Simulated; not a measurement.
# H_i (bond centre, by O) in Na2WO4 (Fd-3m), charge +1, part 2 of 2

Aim: the structure, spin and electronic states of H_i (bond centre, by O) in Na2WO4 (Fd-3m) with charge +1. The model is a cell of 56 host atoms with 1 H put in.

Plane-wave PAW DFT, PBEsol; relaxation and single points of a defect supercell at fixed charge in a uniform background.

So far: The structure; Relaxation, PBEsol.

### Step 2. Relaxation, PBEsol (continued)

Level of this step: plane-wave PAW DFT, PBEsol; relaxation of all atoms of a defect supercell at fixed charge in a uniform background.

Step by step:

| step | energy less that of the first step (eV) | largest force component (eV/Å) |
| --- | --- | --- |
| 1 | 0.0000 | 53.1824 |
| 2 | -15.4046 | 8.2461 |
| 3 | -17.8886 | 3.9248 |
| 4 | -19.0000 | 2.8907 |
| 5 | -19.5889 | 3.0607 |
| 6 | -20.3596 | 3.3432 |
| 7 | -21.5321 | 4.3443 |
| 8 | -22.4810 | 2.9841 |
| 9 | -23.0253 | 1.7213 |
| 10 | -23.2385 | 0.6644 |
| 11 | -23.3843 | 0.2823 |
| 12 | -23.4401 | 0.2794 |
| 13 | -23.4561 | 0.1549 |
| 14 | -23.4596 | 0.0735 |
| 15 | -23.4607 | 0.0330 |
| 16 | -23.4610 | 0.0259 |
| 17 | -23.4610 | 0.0524 |
| 18 | -23.4610 | 0.0259 |
| 19 | -23.4610 | 0.0524 |
| 20 | -23.4611 | 0.0064 |

Relaxation steps 17, 19 were tried and not accepted.

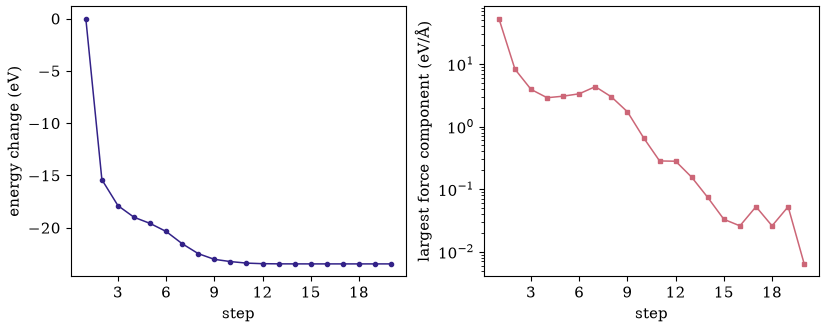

Energy and largest force along the relaxation.

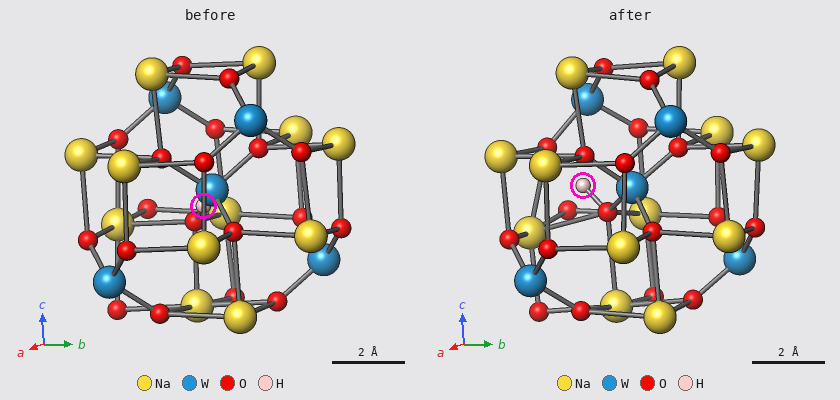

Before and after: the atoms that start within 5 Å of the centre. H57, which moves most, is ringed if it is among them.

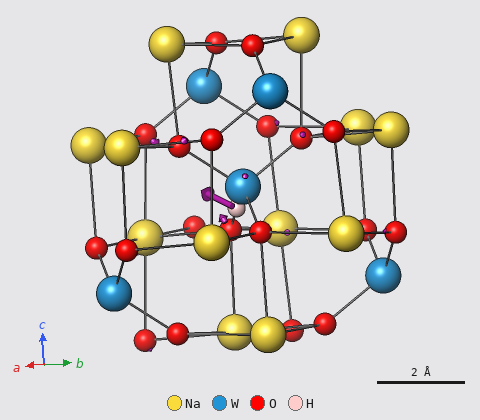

Displacements in the relaxation from the typed sites near the centre, scaled, the mean shift taken out; the longest in the cell stands for 1.65 Å.

The atoms that moved most (Å, from the sites as typed, ahead of the random displacement, the mean shift of all atoms taken out):

```csv
atom,dx,dy,dz,length
H57,-0.635,-1.450,0.482,1.654
Na5,-0.003,-0.257,-0.242,0.352
O25,0.013,0.268,-0.219,0.346
O53,-0.013,-0.187,0.257,0.318
O47,0.073,0.142,0.089,0.183
O29,-0.023,0.119,0.038,0.127
W24,0.058,0.059,0.077,0.113
Na1,-0.107,-0.008,-0.035,0.113
```

The largest force component ends at 0.0064 eV/Å, within the tolerance of 0.01 eV/Å. The energy fell by 23.46 eV, counted from the randomly displaced start.

Neighbours of H57 at the end:

```
atom  distance (Å)
 O53         1.058
 O25         1.512
 Na5         2.169
 W24         2.366
 W17         2.559
 O29         2.683
 Na1         2.753
 O47         2.759
```

### Step 3. Single point on the relaxed structure

This run also reports how far each state near the gap is spread.

Input file qp1.point/input.yaml:

```yaml
crystal:
  checkpoint: "../qp1.relax_smeared.run"
  host: checkpoint
total_charge: 1
basis:
  ecutwfc: 420
  xc_grid: 2
hamiltonian:
  xc: pbesol
kpoints:
  mp_grid: { grid: [1, 1, 1] }
scf:
  occupations: { method: fermi_dirac, width: 0.01 }
  max_iter: 100
output:
  forces: true
  eigenvalues: true
  charged_corrections:
    epsilon: 2.87
    static_epsilon: 6.09
    defect_position: [0.442943, 0.442943, 0.442943]
  eigenstates: { localisation: true }
  populations: true
  band_densities: [{ bands: [v1, v1] }, { bands: [c1, c1] }]
  write_density: true
  write_potential: true
  volumetric_format: npy
  elf: true
checkpoint:
  read: "../qp1.relax_smeared.run"
  write: "../qp1.point.run"
  compress: false
  write_wavefunctions: false
  write_every: 100000
```

Started as:

```sh
dft run input.yaml --threads 4 --pin off --max-ram 7536MiB --backend cpu --events-out ev --progress --plain --runs-dir out
```

Numbers of over 12 decimals in the logs are rounded to 6 here.

The log of the run:

```text
[...]
crystal.checkpoint: the structure is that of <dir>, a `relax` run, at its step 20: its result, under pbesol at a charge of 1 e; 57 atoms read, 0 with a starting moment; crystal.structure_sha256 for this input is
[...]
Crystal: 57 atoms, lattice volume = 755.835 Å³
Basis set: ecut = 420 eV, 14771 PW (Γ), exchange–correlation on 128×128×128 points (8 copies of the dense FFT grid, shifted against one another)
Bands: 281, of which v1, the nominal top of the filled ones, is band 224 counted from 1 (223 counted from 0)
Symmetry: 1 space group operations
[...]
k-points: 1
[...]
Stability of the state it starts from, as read at its close in the unpolarized treatment: not read negative (Ritz values of 1 − χ₀K, real part plus size of imaginary part, from 1.1 to 1.7, by its mixing steps under no symmetry)
[...]
SCF iter   1: F=—  HF=-123675.304503 eV  |F-HF|=—  |Δ(HF+E_count)|=         —  Δρ=3.41e-6  dr2=7.93e-8  ethr=5.60e-11  ⟨swp⟩=3.0  Hψ=442  notcnv=0
[...]
SCF iter   2: F=-123675.304503 eV  HF=-123675.304503 eV  |F-HF|=1.05e-9  |Δ(HF+E_count)|=   4.39e-9  Δρ=1.71e-6  dr2=2.58e-8  ethr=1.77e-11  ⟨swp⟩=9.0  Hψ=1531  notcnv=0
SCF 1 converged in 2 iterations: F = -123675.304503 eV  dr2 = 2.58e-8
[...]
SCF converged after 2 iterations
Free energy (F): -123675.304503 eV
[...]
Internal energy: -123675.304503 eV  (E = F + TS)
E sigma→0 (E₀):  -123675.304503 eV
Fermi energy:    6.581375 eV
[...]
--- Forces (eV/Å), atoms counted from 1 ---
  atom   1  Na     0.00073953     0.00011695     0.00041377
  atom   2  Na    -0.00025327    -0.00085424     0.00019983
  [... 6 atoms left out ...]
  atom   9  Na     0.00057470    -0.00008319     0.00012849
  [... 14 atoms left out ...]
  atom  24  W     -0.00269342    -0.00459076    -0.00070134
  atom  25  O      0.00295085    -0.00018035    -0.00633011
  [... 8 atoms left out ...]
  atom  34  O     -0.00013502    -0.00023820    -0.00027836
  [... 7 atoms left out ...]
  atom  42  O     -0.00274920     0.00149384     0.00149049
  [... 4 atoms left out ...]
  atom  47  O      0.00026651     0.00027581     0.00079768
  [... 4 atoms left out ...]
  atom  52  O      0.00244761     0.00167660    -0.00272380
  atom  53  O      0.00244048     0.00126153     0.00420815
  [... 3 atoms left out ...]
  atom  57  H      0.00383530    -0.00050445    -0.00017044
  max |Σ_I F_I| component: 2.15e-4 eV/Å
--- Charged-cell corrections in eV (Makov–Payne, q = +1.000 e, ε = 2.870 of the electrons, 6.090 with the ions) ---
[...]
E_corr1          = +0.781392  (monopole, q²α_M/2εL)
  F Makov-Payne    = n/a  (the rows are of the electrons' constant alone; dft place-levels tells what screens the charge)
[...]
--- Band table (eV) ---
[...]
--- Löwdin populations: 57 sites ---
  site symbol       q [e]
     0     Na      8.2597
     1     Na      8.2622
  [... 6 atoms left out ...]
     8     Na      8.2587
  [... 14 atoms left out ...]
    23      W     12.2283
    24      O      6.7338
  [... 8 atoms left out ...]
    33      O      6.7349
  [... 7 atoms left out ...]
    41      O      6.6552
  [... 4 atoms left out ...]
    46      O      6.6431
  [... 4 atoms left out ...]
    51      O      6.6544
    52      O      6.6930
  [... 3 atoms left out ...]
    56      H      0.6654
  spilling = 0.004532 (of n_electrons = 448.000000)
--- Band densities, each state counted as filled ---
  window                                       electrons  max residual (eV)  cut levels
  bands: [v1, v1]                               2.000000             2.7e-9           0
  bands: [c1, c1]                               2.000000             4.4e-5           0
```

Wall time 2.8 s (4 threads of Intel Xeon Platinum 8488C (Sapphire Rapids), shared host); peak memory 0.97 GiB.

From eigenstates.tsv, first k-point; energies on the run's zero. The participation number counts the atoms that a state is spread over, of 57; bands count from 0.

```csv
spin,band,energy (eV),occupation,participation,largest share on,share
both,218,4.365,2.00,18.9,O30,0.12
both,219,4.381,2.00,20.6,O40,0.10
both,220,4.408,2.00,14.3,O27,0.12
both,221,4.451,2.00,19.4,O32,0.10
both,222,4.456,2.00,16.1,O36,0.11
both,223,4.461,2.00,18.7,O32,0.08
both,224,8.695,0.00,3.8,W24,0.47
both,225,9.043,0.00,3.2,W24,0.52
both,226,9.308,0.00,27.1,W17,0.12
both,227,9.473,0.00,5.7,W17,0.39
both,228,9.533,0.00,4.5,W17,0.44
```

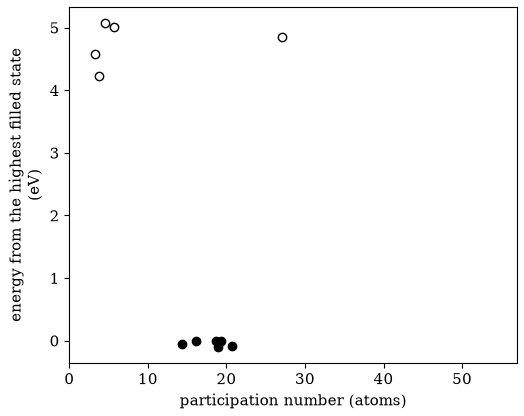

States next to the filling edge at the first k-point: energy against spread. Filled marks are occupied, open marks empty.

Under PBEsol at the zone centre alone, the highest filled state is spread over 19 of 57 atoms, and the lowest empty one, 4.23 eV above it, is spread over 4 of 57 atoms.

Löwdin populations of the atoms near the centre, and their excess over far atoms of the same element, which can also hold differences between inequivalent host sites (the log counts sites from 0):

| atom | distance from the centre (Å) | electrons | excess |
| --- | --- | --- | --- |
| O53 | 0.92 | 6.693 | -0.036 |
| W24 | 1.01 | 12.228 | -0.030 |
| H57 | 1.66 | 0.665 | - |
| O52 | 2.24 | 6.654 | -0.075 |
| O42 | 2.31 | 6.655 | -0.074 |
| O47 | 2.34 | 6.643 | -0.086 |
| O25 | 3.05 | 6.734 | 0.005 |
| Na9 | 3.08 | 8.259 | -0.003 |

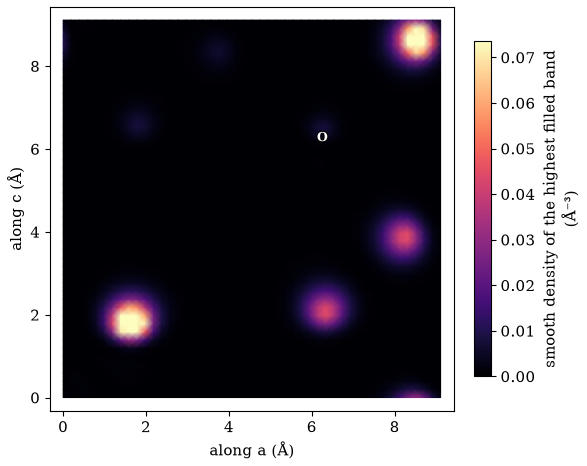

Smooth density of the highest filled band in the ac plane at fractional y = 0.443, through the centre, with atoms of O within 0.45 Å of it.

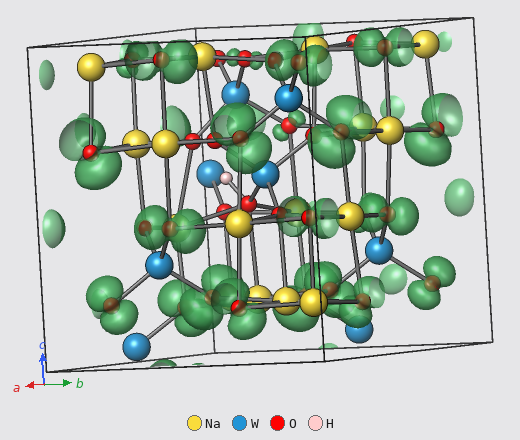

Surface of smooth density of the highest filled band = 0.014 Å⁻³, which holds about 70 % of the integral of its size.

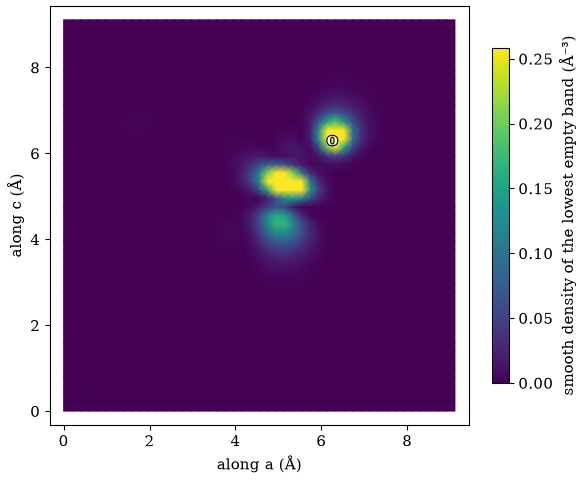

Smooth density of the lowest empty band in the ac plane at fractional y = 0.443, through the centre, with atoms of O within 0.45 Å of it.

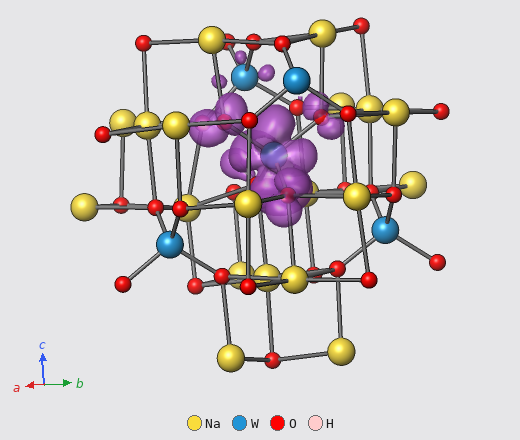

Surface of smooth density of the lowest empty band = 0.035 Å⁻³, which holds about 70 % of the integral of its size. Atoms within 5.5 Å of the centre are drawn.

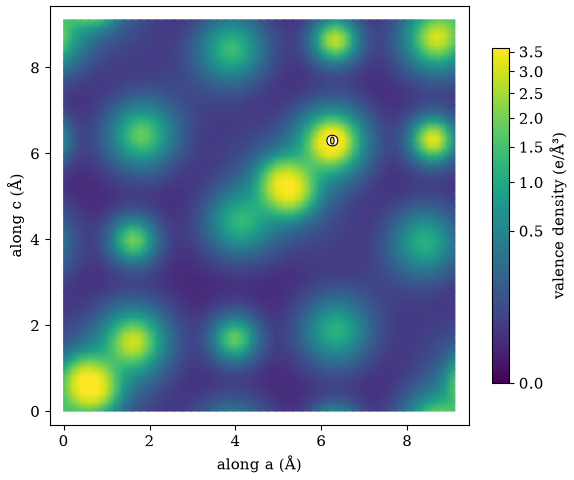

Valence density in the ac plane at fractional y = 0.443, through the centre, with atoms of O within 0.45 Å of it. It is the smooth field of the valence electrons, not physical close to the nuclei. The colour scale is stretched toward low values.

From the caveats of place-levels on the PBEsol run of this state at the zone centre alone, each cut to its opening words:

- charge +1: it parts from the run at its places by a charge that spreads by about 2 Å along one vector (1.6 Å or more is wide), by the spins about the atoms, where the [...]
- charge +1: its only k-point is the zone centre, where a defect's energies can be off by tenths of an eV or more
- charge +1: its alignment with the host at atomic sites is doubtful: the mean over the far sites moves by +0.0843 eV from their farther parts to their nearer, more than [...]
- charge +1: its displacements don't fall off away from the defect: farther atoms stand 0.043 Å off the host's places

### Step 4. What came out

```yaml
charge: +1
total_moment: none, the run has no spin polarisation
energy_gained_in_the_first_finished_relaxation_of_this_state_as_set_up: 23.46 eV, from the start as set up
largest_displacement_from_the_places_given_at_the_start: 1.65 Å
neighbours_of_h57: O 1.06, O 1.51, Na 2.17, W 2.37, W 2.56, O 2.68 Å
highest_filled_state_at_the_first_k_point: spread over 19 of 57 atoms
lowest_empty_state_at_the_first_k_point: 4.23 eV above it, spread over 4 of 57 atoms
```

**Reading.** At charge +1 the cell relaxes by 23.46 eV from its start (a figure that depends in part on that start) in its first finished relaxation; after the last one (PBEsol) atoms stand up to 1.65 Å from the places given at the start; at the first k-point the highest filled state is spread over 19 of 57 atoms and the lowest empty one lies 4.23 eV above it. place-levels (PBEsol) holds charge +1 at 0 μB. The energy fell by 23.461 eV from the randomly displaced start; against the sites as typed, H57 ends farthest off, by 1.65 Å, once the mean shift is taken out. H57 ends 1.66 Å from where it was put, so the defect's name tells the start alone. Against a neutral run at the same places, place-levels reads the difference in charge as wide (1.95 Å where it is widest against the cell, wide from 1.58 Å); the carrier so read can be that of either run. What this leaves open: sampling at the zone centre alone can move energies of charged and open-shell states by tenths of an eV or more in cells of this size; PBEsol makes the gap too small and tends to spread out bound carriers; spin–orbit coupling, which can matter with heavy atoms, is left out.

[Logs are printed without paths, hosts, clocks, repeated set-up lines and the standing remarks that a program may print on its own settings, such as how far it seeks lower states.]

[Hosts, paths, dates, database ids (printed as entryN), source tags and the programs' standing remarks are cut or masked in the printed files.]

[A defect's name tells the site on which it was built; relaxed atoms can leave that site.]

[For some hosts the program warned that the k-mesh of the response run may be too coarse for force constants and the static dielectric constant; such warnings are not shown here.]
